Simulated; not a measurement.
**Phonons of TiO2 (Anatase, I4_1/amd) against volume**

Aim: how do the optical modes of TiO2 (Anatase, I4_1/amd) move with volume?

Main program and level: unnamed code; DFT PBEsol, scalar-relativistic, plane waves, PAW; PAW set soft_1.

### 1. Starting point

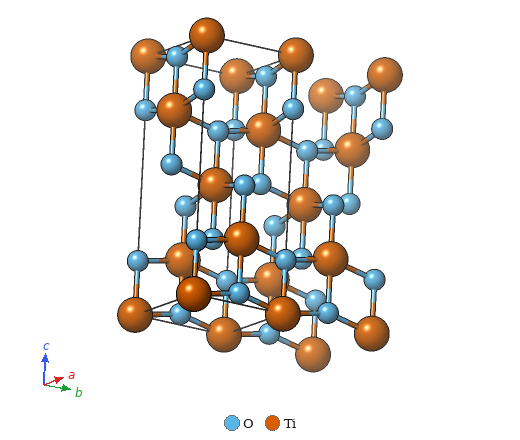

Start, viewed from a free direction; oxygen blue, titanium orange. 1×2×1 cells are drawn. This picture shows the conventional cell, with its axes. Some periodic images of atoms are drawn too.

### 2. Bringing the structure to rest

Harmonic phonons are second derivatives at a point where the forces vanish, and they are wanted at zero stress, so atoms and cell are relaxed first.

Input file input.yaml:

```yaml
crystal:
  lattice:
    - [-1.8921, 1.8921, 4.7573]
    - [1.8921, -1.8921, 4.7573]
    - [1.8921, 1.8921, -4.7573]
  atoms:
    - { symbol: O, position: [0.2081, 0.2081, 0.0] }
    - { symbol: O, position: [0.9581, 0.4581, 0.5] }
    - { symbol: O, position: [0.5419, 0.0419, 0.5] }
    - { symbol: O, position: [0.7919, 0.7919, 0.0] }
    - { symbol: Ti, position: [0.0, 0.0, 0.0] }
    - { symbol: Ti, position: [0.75, 0.25, 0.5] }
kpoints:
  mp_grid: { grid: [10, 10, 10] }
hamiltonian:
  xc: pbesol
  pseudopotentials: { kind: paw, paw: { folder: soft_1 }, xc_functional: pbe }
scf:
  occupations: { method: gaussian, width: 0.02 }
output:
  forces: true
  stress: true
  eigenvalues: true
relax:
  adjacent_minimum: "off"
  f_tol: 0.005
  max_steps: 80
  cell: { stress_tol: 0.05 }
```

Command:

```console
$ dft run input.yaml --threads 8 --pin off --max-ram 16384MiB --backend cpu --events-out ev --progress --plain --runs-dir out
```

Numbers of over 12 decimals in the logs are rounded to 6 here.

What it wrote:

```text
basis.fft_grid_basis auto: the FFT boxes are laid along the combinations [[1, 0, 1], [0, 1, 1], [0, 0, 1]] of the cell's own vectors, 3.784, 3.784 and 5.458 Å long. The dense box has 27×27×40 points. Along the cell's own vectors, as sized, it would have 40×40×40, 2.19 times as many. Of the 16 symmetry operations that the crystal satisfies within crystal.symmetry.tolerance (time reversal apart; of a slab, those that k [...]
Engine: dft, aarch64-unknown-linux-gnu
Pseudopotentials: kind: paw
Pseudopotential: O, paw, valence charge 6, recommended cutoff 420 eV (normal), soft_1/O.paw
Pseudopotential: Ti, paw, valence charge 12, recommended cutoff 420 eV (normal), soft_1/Ti.paw
Functional definition: PBEsol
  exchange = pbesol_x
  correlation = pbesol_c
Crystal: 6 atoms, lattice volume = 68.125 Å³
Basis set: ecut = 420 eV, 1315 PW (Γ), FFT grids on a1+a3, a2+a3, a3, exchange–correlation on 54×54×80 points (8 copies of the dense FFT grid, shifted against one another)
Bands: 30, of which v1, the nominal top of the filled ones, is band 24 counted from 1 (23 counted from 0)
Symmetry: 16 space group operations
Space group: I41/amd (ITA 141), of the structure as read, at distance tolerance 4.1e-5 Å
k-points: 102 of 1000
Non-local potential: O, projectors of the file, l = 0: 2, l = 1: 2, l = 2: 1
Non-local potential: Ti, projectors of the file, l = 0: 3, l = 1: 2, l = 2: 3, l = 3: 1
PAW form: soft (Blöchl's): semilocal exchange-correlation on the pseudo side does not see the compensation charge
PAW frozen core: O, regenerated for the run's functional, and the local potential with it (the file was generated under x = pbe(κ = 0.804, μ = 0.219515), c = pbe(β = 0.066725))
PAW frozen core: Ti, regenerated for the run's functional, and the local potential with it (the file was generated under x = pbe(κ = 0.804, μ = 0.219515), c = pbe(β = 0.066725))
PAW one-centre angular grid: O, 110 points (default); XC on 64 Gauss nodes
PAW one-centre angular grid: Ti, 590 points (default); XC on 64 Gauss nodes
Initial density: superposition of atomic densities (chi_scale 0.1, normalization cell, long waves kept (reshape's long-wave potential 0.00 eV rms))
Initial wavefunctions: pseudopotential atomic-orbital guess
Functional: x = pbesol(κ = 0.804, μ = 0.123457), c = pbesol(β = 0.046)
SCF iter   1: F=—  HF=-7200.076479 eV  |F-HF|=—  |Δ(HF+E_count)|=         —  Δρ=5.37e-2  dr2=2.12e0  ethr=3.10e-3  ⟨swp⟩=5.5  Hψ=11030  notcnv=0
preconditioner: auto → none  [insulator: Δε(μ)=2.176 eV  Ē_g=9.753 eV  σ=0.020 eV  W_gap=1.00  n_scr=14 (ndim 8)  ℏωp=25.4 eV  f_vac=0.000  D(μ)=0.00/eV (n_scr^D=0)  ε∞_Penn≈7.8]
SCF iter   2: F=—  HF=-7199.696331 eV  |F-HF|=—  |Δ(HF+E_count)|=   3.80e-1  Δρ=2.46e-2  dr2=2.20e-1  ethr=3.10e-3  ⟨swp⟩=2.0  Hψ=5717  notcnv=0  defer=168
SCF iter   3: F=—  HF=-7199.743570 eV  |F-HF|=—  |Δ(HF+E_count)|=   4.72e-2  Δρ=6.80e-3  dr2=2.69e-2  ethr=4.58e-4  ⟨swp⟩=3.0  Hψ=4966  notcnv=0  defer=168
SCF iter   4: F=—  HF=-7199.750693 eV  |F-HF|=—  |Δ(HF+E_count)|=   7.12e-3  Δρ=7.75e-4  dr2=2.07e-4  ethr=5.61e-5  ⟨swp⟩=2.0  Hψ=4865  notcnv=0  defer=168
SCF iter   5: F=—  HF=-7199.750804 eV  |F-HF|=—  |Δ(HF+E_count)|=   1.11e-4  Δρ=1.28e-4  dr2=5.66e-6  ethr=4.31e-7  ⟨swp⟩=2.7  Hψ=5568  notcnv=0  defer=168
SCF iter   6: F=—  HF=-7199.750752 eV  |F-HF|=—  |Δ(HF+E_count)|=   5.20e-5  Δρ=2.04e-5  dr2=1.48e-7  ethr=1.18e-8  ⟨swp⟩=2.1  Hψ=4503  notcnv=0  defer=168
SCF iter   7: F=-7199.750753 eV  HF=-7199.750753 eV  |F-HF|=1.51e-9  |Δ(HF+E_count)|=   1.06e-7  Δρ=2.04e-6  dr2=1.60e-9  ethr=2.08e-10  ⟨swp⟩=9.0  Hψ=11941  notcnv=0
SCF 1 converged in 7 iterations: F = -7199.750753 eV  dr2 = 1.60e-9
  greatest PAW one-centre occupation: 0.998 electrons in one spin orbital (limit 2), on the Ti atom at site 5 (counted from 0), in its partial waves of l = 0
relax step   1: F+E_penalty+E_count = -7199.75075255 eV  Δ(F+E_penalty+E_count) = +0.000e0 eV  max|allowed force component| = 1.024e-2 eV/Å  Δτ_max = 0.0000 Å  P = -1.009 GPa  Ω = 68.125 Å³  (7 SCF iters, dr2 threshold 1.00e-7 eV, accepted)
Crystal: 6 atoms, lattice volume = 67.935 Å³
Initial density: handed on by an earlier stage of this run
Initial wavefunctions: those handed on with the density
iter 1 solved again at ethr=5.12e-7 eV; its pass at ethr=3.10e-3 eV (dr2=2.46e-4 eV) is discarded
SCF iter   1: F=—  HF=-7199.752588 eV  |F-HF|=—  |Δ(HF+E_count)|=         —  Δρ=6.47e-4  dr2=2.20e-4  ethr=5.12e-7  ⟨swp⟩=2.0  Hψ=16910  notcnv=0
preconditioner: auto → none  [insulator: Δε(μ)=2.107 eV  Ē_g=9.658 eV  σ=0.020 eV  W_gap=1.00  n_scr=14 (ndim 8)  ℏωp=25.5 eV  f_vac=0.096  D(μ)=0.00/eV (n_scr^D=0)  ε∞_Penn≈8.0]
SCF iter   2: F=—  HF=-7199.752510 eV  |F-HF|=—  |Δ(HF+E_count)|=   7.83e-5  Δρ=5.65e-4  dr2=2.08e-4  ethr=4.58e-7  ⟨swp⟩=2.0  Hψ=4692  notcnv=0
SCF iter   3: F=—  HF=-7199.752478 eV  |F-HF|=—  |Δ(HF+E_count)|=   3.22e-5  Δρ=2.00e-4  dr2=2.44e-5  ethr=4.33e-7  ⟨swp⟩=2.0  Hψ=4204  notcnv=0
SCF iter   4: F=—  HF=-7199.752475 eV  |F-HF|=—  |Δ(HF+E_count)|=   2.90e-6  Δρ=5.52e-5  dr2=1.48e-6  ethr=5.09e-8  ⟨swp⟩=2.1  Hψ=4006  notcnv=0
SCF iter   5: F=-7199.752475 eV  HF=-7199.752475 eV  |F-HF|=2.42e-8  |Δ(HF+E_count)|=   3.80e-7  Δρ=9.32e-6  dr2=2.86e-8  ethr=1.25e-9  ⟨swp⟩=5.0  Hψ=11892  notcnv=0
SCF 2 converged in 5 iterations: F = -7199.752475 eV  dr2 = 2.86e-8
relax step   2: F+E_penalty+E_count = -7199.75247512 eV  Δ(F+E_penalty+E_count) = -1.723e-3 eV  max|allowed force component| = 4.780e-3 eV/Å  Δτ_max = 0.0014 Å  P = -0.317 GPa  Ω = 67.935 Å³  energy of the carried Pulay correction = +5.050e-4 eV  (5 SCF iters, dr2 threshold 6.00e-7 eV, accepted)
Crystal: 6 atoms, lattice volume = 67.833 Å³
iter 1 solved again at ethr=2.51e-7 eV; its pass at ethr=3.10e-3 eV (dr2=1.21e-4 eV) is discarded
SCF iter   1: F=—  HF=-7199.753302 eV  |F-HF|=—  |Δ(HF+E_count)|=         —  Δρ=5.43e-4  dr2=1.29e-4  ethr=2.51e-7  ⟨swp⟩=2.6  Hψ=17635  notcnv=0
preconditioner: auto → none  [insulator: Δε(μ)=2.118 eV  Ē_g=9.672 eV  σ=0.020 eV  W_gap=1.00  n_scr=14 (ndim 8)  ℏωp=25.5 eV  f_vac=0.096  D(μ)=0.00/eV (n_scr^D=0)  ε∞_Penn≈8.0]
SCF iter   2: F=—  HF=-7199.753224 eV  |F-HF|=—  |Δ(HF+E_count)|=   7.75e-5  Δρ=3.92e-4  dr2=9.43e-5  ethr=2.51e-7  ⟨swp⟩=2.0  Hψ=4692  notcnv=0
SCF iter   3: F=—  HF=-7199.753213 eV  |F-HF|=—  |Δ(HF+E_count)|=   1.07e-5  Δρ=2.22e-4  dr2=2.87e-5  ethr=1.96e-7  ⟨swp⟩=2.0  Hψ=4580  notcnv=0
SCF iter   4: F=—  HF=-7199.753210 eV  |F-HF|=—  |Δ(HF+E_count)|=   3.62e-6  Δρ=9.43e-5  dr2=4.58e-6  ethr=5.97e-8  ⟨swp⟩=2.0  Hψ=3506  notcnv=0
SCF iter   5: F=-7199.753209 eV  HF=-7199.753209 eV  |F-HF|=9.33e-8  |Δ(HF+E_count)|=   3.53e-7  Δρ=2.05e-5  dr2=2.02e-7  ethr=1.25e-9  ⟨swp⟩=2.9  Hψ=11480  notcnv=0
SCF 3 converged in 5 iterations: F = -7199.753209 eV  dr2 = 2.02e-7
relax step   3: F+E_penalty+E_count = -7199.75320921 eV  Δ(F+E_penalty+E_count) = -7.341e-4 eV  max|allowed force component| = 5.702e-3 eV/Å  Δτ_max = 0.0020 Å  P = +0.108 GPa  Ω = 67.833 Å³  energy of the carried Pulay correction = +7.736e-4 eV  (5 SCF iters, dr2 threshold 6.00e-7 eV, accepted)
[...]
relax step   4: F+E_penalty+E_count = -7199.75324127 eV  Δ(F+E_penalty+E_count) = -3.205e-5 eV  max|allowed force component| = 1.004e-3 eV/Å  Δτ_max = 0.0013 Å  P = +0.091 GPa  Ω = 67.856 Å³  energy of the carried Pulay correction = +7.140e-4 eV  (4 SCF iters, dr2 threshold 2.39e-7 eV, accepted)
[...]
relax step   5: F+E_penalty+E_count = -7199.75315720 eV  Δ(F+E_penalty+E_count) = +8.407e-5 eV  max|allowed force component| = 3.675e-5 eV/Å  Δτ_max = 0.0008 Å  P = -0.001 GPa  Ω = 67.895 Å³  energy of the carried Pulay correction = +6.109e-4 eV  (5 SCF iters, dr2 threshold 4.92e-8 eV, accepted)
Initial wavefunctions: pseudopotential atomic-orbital guess (no wavefunctions were taken with the density)
iter 1 solved again at ethr=8.42e-8 eV; its pass at ethr=3.10e-3 eV (dr2=4.04e-5 eV) is discarded
SCF iter   1: F=—  HF=-7199.752683 eV  |F-HF|=—  |Δ(HF+E_count)|=         —  Δρ=6.31e-5  dr2=1.86e-7  ethr=8.42e-8  ⟨swp⟩=3.9  Hψ=20087  notcnv=0
preconditioner: auto → none  [insulator: Δε(μ)=2.124 eV  Ē_g=9.670 eV  σ=0.020 eV  W_gap=1.00  n_scr=14 (ndim 8)  ℏωp=25.5 eV  f_vac=0.097  D(μ)=0.00/eV (n_scr^D=0)  ε∞_Penn≈8.0]
SCF iter   2: F=—  HF=-7199.752629 eV  |F-HF|=—  |Δ(HF+E_count)|=   5.41e-5  Δρ=3.13e-5  dr2=6.66e-8  ethr=3.87e-10  ⟨swp⟩=2.0  Hψ=5503  notcnv=0
SCF iter   3: F=—  HF=-7199.752632 eV  |F-HF|=—  |Δ(HF+E_count)|=   3.31e-6  Δρ=1.70e-5  dr2=1.09e-7  ethr=1.39e-10  ⟨swp⟩=2.0  Hψ=4692  notcnv=0
SCF iter   4: F=—  HF=-7199.752632 eV  |F-HF|=—  |Δ(HF+E_count)|=   5.13e-7  Δρ=2.36e-6  dr2=1.31e-9  ethr=1.39e-10  ⟨swp⟩=2.0  Hψ=4592  notcnv=0
SCF iter   5: F=-7199.752633 eV  HF=-7199.752633 eV  |F-HF|=7.25e-10  |Δ(HF+E_count)|=   1.52e-8  Δρ=6.02e-7  dr2=4.98e-11  ethr=1.00e-12  ⟨swp⟩=3.1  Hψ=12359  notcnv=0
SCF 6 converged in 5 iterations: F = -7199.752633 eV  dr2 = 4.98e-11
relax step   6: F+E_penalty+E_count = -7199.75263250 eV  Δ(F+E_penalty+E_count) = +5.247e-4 eV  max|allowed force component| = 5.686e-5 eV/Å  Δτ_max = 0.0000 Å  P = -0.016 GPa  Ω = 67.895 Å³  stress off target by 3.69e-2 GPa  SCF on the basis re-selected at this cell (its energy is not comparable with the rows above)  (5 SCF iters)
basis re-selected at this cell: Δ(F+E_penalty+E_count) = +5.247e-4 eV, ΔP = -0.016 GPa vs the last step (what re-selecting the basis moved, of the pressure what is left beyond the Pulay correction that the steps carried, after the strain that the cell walked since its last selection, with what the two solves' SCF thresholds leave and, on support functions, any second-order correction that the steps lacked; it is no m [...]
SCF converged after 5 iterations
Free energy (F): -7199.752633 eV
Harris-Foulkes:  -7199.752633 eV  (|F-HF|=7.25e-10)
Internal energy: -7199.752633 eV  (E = F + TS)
E sigma→0 (E₀):  -7199.752633 eV
Fermi energy:    8.233306 eV
--- Per-component energies (eV) ---
  E_band       = -459.184535
  E_kinetic    = 1230.543869
  E_local      = -3670.835124  (includes V_loc(G=0)·N_el)
  E_nonlocal   = 327.220288
  E_hartree    = 1410.393514
  E_xc         = -514.597953
  E_vxc        = -654.585993  (∫ρ·V_xc dr)
  E_paw        = -2657.337039  (= ΣΔE_a)
  E_vpaw       = -512.317637  (= ΣTr[D̂ρ^β])
  E_aug_tail   = 0.002904  (compensation charges beyond the density's cutoff)
  E_ewald      = -3325.563013
  E_core_change = 0.419921  (= ΣΔE_core)
  E_smearing   = -0.000000  (= −TS)
  E_closure    = 0.000000  (closes the sum)
  Σ components = -7199.752633   (vs F -7199.752633, Δ=0.00e0)
--- Forces (eV/Å), atoms counted from 1 ---
  atom   1  O      0.00000000     0.00000000     0.00005686
  atom   2  O      0.00000000    -0.00000000     0.00005686
  atom   3  O      0.00000000     0.00000000    -0.00005686
  atom   4  O      0.00000000     0.00000000    -0.00005686
  atom   5  Ti     0.00000000     0.00000000     0.00000000
  atom   6  Ti     0.00000000     0.00000000     0.00000000
  max |Σ_I F_I| component: 4.34e-18 eV/Å
--- Stress (GPa, compression-positive) ---
       -0.036863      -0.000000       0.000000
       -0.000000      -0.036863       0.000000
       -0.000000       0.000000       0.025040
  P = ⅓ Tr σ = -0.0162 GPa (-0.162 kbar)
--- Band table (eV; the first three rows and the last of 102) ---
  k-point 0: bands = [... 20 lower, 6.4135, 6.4135, 6.7142, 6.7142, 9.2951, 10.0452, 11.2441, 11.2441, ... 2 higher]
  k-point 1: bands = [... 20 lower, 6.2042, 6.2225, 6.4366, 6.8454, 9.7366, 10.1084, 10.8196, 11.0522, ... 2 higher]
  k-point 2: bands = [... 20 lower, 5.5990, 6.0255, 6.5792, 6.9463, 10.1488, 10.3777, 10.5380, 10.8596, ... 2 higher]
  k-point 101: bands = [... 20 lower, 5.9172, 5.9172, 7.0748, 7.0748, 9.6567, 9.6567, 11.0000, 11.0000, ... 2 higher]
--- Relaxed structure (5 steps of the walk, 5 accepted, 1 SCFs on fresh bases) ---
  F+E_penalty+E_count = -7199.75263250 eV   max|allowed force component| = 5.686e-5 eV/Å   (the final SCF, on the basis selected at the relaxed cell)
  cell:  # Å, volume = 67.8947 Å³
    - [-1.885216, 1.885216, 4.775884]
    - [1.885216, -1.885216, 4.775884]
    - [1.885216, 1.885216, -4.775884]
  atoms:
    - { symbol: O, position: [0.207519, 0.207519, 0] }
    - { symbol: O, position: [0.957519, 0.457519, 0.5] }
    - { symbol: O, position: [0.542481, 0.042481, 0.500000] }
    - { symbol: O, position: [0.792481, 0.792481, 0] }
    - { symbol: Ti, position: [0, 0, 0] }
    - { symbol: Ti, position: [0.750000, 0.25, 0.5] }
```

Elapsed: 17 s, on 8 threads of Arm Neoverse N1, shared host; peak memory 0.56 GiB; 2.1 min of CPU time.

Step by step:

| step | energy less that of the first step (eV) | largest force component (eV/Å) | pressure (GPa) | volume (Å³) |
| --- | --- | --- | --- | --- |
| 1 | 0.0000 | 0.0102 | -1.01 | 68.13 |
| 2 | -0.0017 | 0.0048 | -0.32 | 67.93 |
| 3 | -0.0025 | 0.0057 | 0.11 | 67.83 |
| 4 | -0.0025 | 0.0010 | 0.09 | 67.86 |
| 5 | -0.0024 | 0.0000 | 0.00 | 67.89 |
| 6* | -0.0019 | 0.0001 | -0.02 | 67.89 |

Relaxation steps marked * repeat the geometry before them on a plane-wave basis chosen anew for their cell, so energy and pressure can jump there.

Forces are held to the 16 operations that the run works with; a distortion that breaks them can't arise in this run.

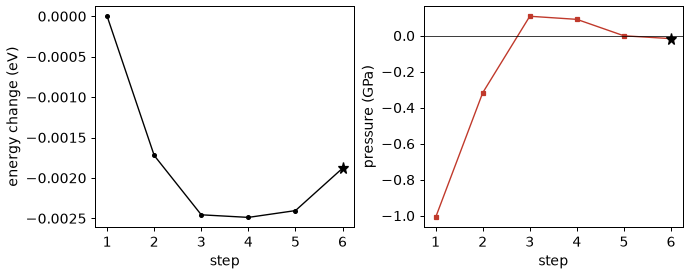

Energy and pressure along the relaxation. Stars mark steps on a basis chosen anew.

| conventional cell, symmetrised | before | after | change |
| --- | --- | --- | --- |
| a (Å) | 3.784 | 3.770 | -0.4 % |
| b (Å) | 3.784 | 3.770 | -0.4 % |
| c (Å) | 9.515 | 9.552 | +0.4 % |
| volume (Å³/atom) | 11.35 | 11.32 | -0.3 % |

The relaxed structure:

```cif
data_structure
_symmetry_space_group_name_H-M 'P 1'
_symmetry_Int_Tables_number 1
_cell_length_a 5.4697
_cell_length_b 5.4697
_cell_length_c 5.4697
_cell_angle_alpha 139.677
_cell_angle_beta 139.677
_cell_angle_gamma 58.344
_cell_volume 67.89
loop_
_atom_site_label
_atom_site_type_symbol
_atom_site_fract_x
_atom_site_fract_y
_atom_site_fract_z
_atom_site_occupancy
O1 O 0.20752 0.20752 0.00000 1
O2 O 0.95752 0.45752 0.50000 1
O3 O 0.54248 0.04248 0.50000 1
O4 O 0.79248 0.79248 0.00000 1
Ti5 Ti 0.00000 0.00000 0.00000 1
Ti6 Ti 0.75000 0.25000 0.50000 1
```

Numbers from this step:

```yaml
pressure: -0.01623 GPa
gap_on_the_k_mesh: 2.124 eV
volume_per_atom: 11.32 Å³
```

In this step the volume went from 11.35 to 11.32 Å³/atom.

### 3. Tight relaxation

Phonons need small forces and stress, so the relaxation is finished with tight tolerances on 12×12×12 k points.

Input file input.yaml:

```yaml
crystal:
  lattice:
    - [-1.8852158995, 1.8852158995, 4.7758836855]
    - [1.8852158995, -1.8852158995, 4.7758836855]
    - [1.8852158995, 1.8852158995, -4.7758836855]
  atoms:
    - { symbol: O, position: [0.2075189958, 0.2075189958, 0.0] }
    - { symbol: O, position: [0.9575189958, 0.4575189958, 0.5] }
    - { symbol: O, position: [0.5424810042, 0.0424810042, 0.5] }
    - { symbol: O, position: [0.7924810042, 0.7924810042, 0.0] }
    - { symbol: Ti, position: [0.0, 0.0, 0.0] }
    - { symbol: Ti, position: [0.75, 0.25, 0.5] }
kpoints:
  mp_grid: { grid: [12, 12, 12] }
hamiltonian:
  xc: pbesol
  pseudopotentials: { kind: paw, paw: { folder: soft_1 }, xc_functional: pbe }
scf:
  occupations: { method: fixed }
output:
  forces: true
  stress: true
  eigenvalues: true
  write_density: true
  write_potential: true
  elf: true
  volumetric_format: npy
relax:
  adjacent_minimum: "off"
  f_tol: 0.001
  max_steps: 60
  cell: { stress_tol: 0.01 }
```

What it wrote:

```text
[...]
Crystal: 6 atoms, lattice volume = 67.895 Å³
Basis set: ecut = 420 eV, 1315 PW (Γ), exchange–correlation on 80×80×80 points (8 copies of the dense FFT grid, shifted against one another)
Bands: 30, of which v1, the nominal top of the filled ones, is band 24 counted from 1 (23 counted from 0)
Symmetry: 16 space group operations
[...]
k-points: 163 of 1728
[...]
cell:  # Å, volume = 67.8965 Å³
    - [-1.884860, 1.884860, 4.777813]
    - [1.884860, -1.884860, 4.777813]
    - [1.884860, 1.884860, -4.777813]
  atoms:
    - { symbol: O, position: [0.207468, 0.207468, 0] }
    - { symbol: O, position: [0.957468, 0.457468, 0.5] }
    - { symbol: O, position: [0.542532, 0.042532, 0.500000] }
    - { symbol: O, position: [0.792532, 0.792532, 0] }
    - { symbol: Ti, position: [0, 0, 0] }
    - { symbol: Ti, position: [0.75, 0.250000, 0.5] }
[key lines of the parts left out:]
SCF converged after 6 iterations
Free energy (F): -7199.752615 eV
Fermi energy:    7.181369 eV
P = ⅓ Tr σ = 0.0002 GPa (0.002 kbar)
```

Wall time 34 s (8 threads); peak memory 0.65 GiB; 4.4 min of CPU time.

Little changed from the start: no atom moved by 0.005 Å and no cell edge by 0.1 %.

This step gave:

```yaml
pressure: 1.83e-4 GPa
gap_on_the_k_mesh: 2.115 eV
```

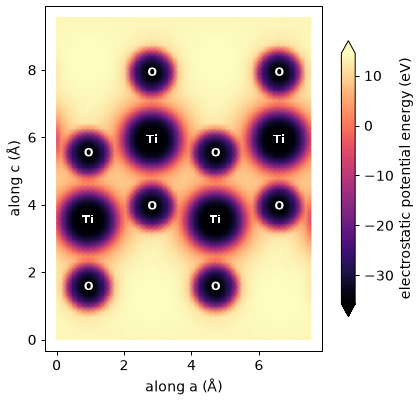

Electrostatic potential energy in the ac plane of the conventional cell at fractional y = 0.000, with atoms of O and Ti within 0.2 Å of it. With pseudopotentials it is smooth inside the atoms' cores, unlike the true potential. The map starts off the cell's origin, so that atoms lie inside it.

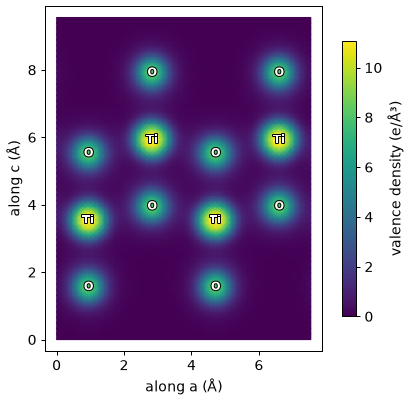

Valence density in the ac plane of the conventional cell at fractional y = 0.000, with atoms of O and Ti within 0.2 Å of it. It is the smooth field of the valence electrons, not physical close to the nuclei. The map starts off the cell's origin, so that atoms lie inside it.

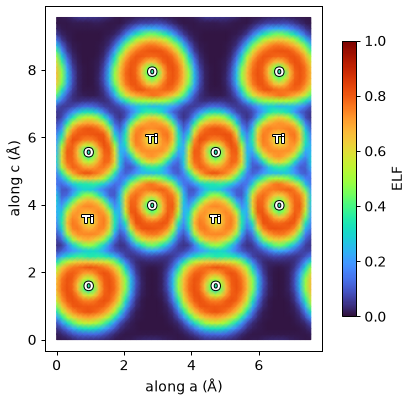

ELF in the ac plane of the conventional cell at fractional y = 0.000, with atoms of O and Ti within 0.2 Å of it. It is the smooth field of the valence electrons, not physical close to the nuclei. The map starts off the cell's origin, so that atoms lie inside it.

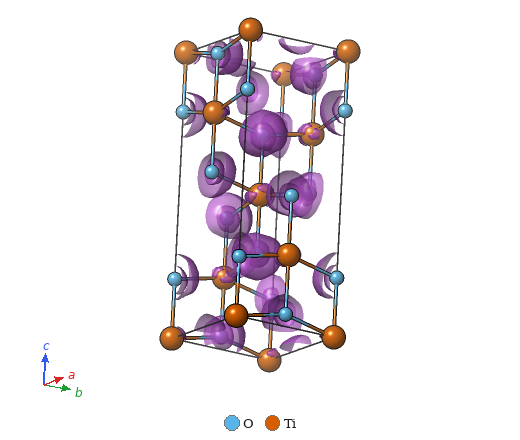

Surface of ELF = 0.75.

The largest force component left is 0.0088 meV/Å and the pressure is 0.000 GPa, within the tolerances set. The cell now holds 11.32 Å³/atom.

(Continued in part 2 of 3.)

[Logs are printed without paths, hosts, clocks, repeated set-up lines and the standing remarks that a program may print on its own settings, such as how far it seeks lower states.]

[Hosts, paths, dates, database ids (printed as entryN), source tags and the programs' standing remarks are cut or masked in the printed files.]
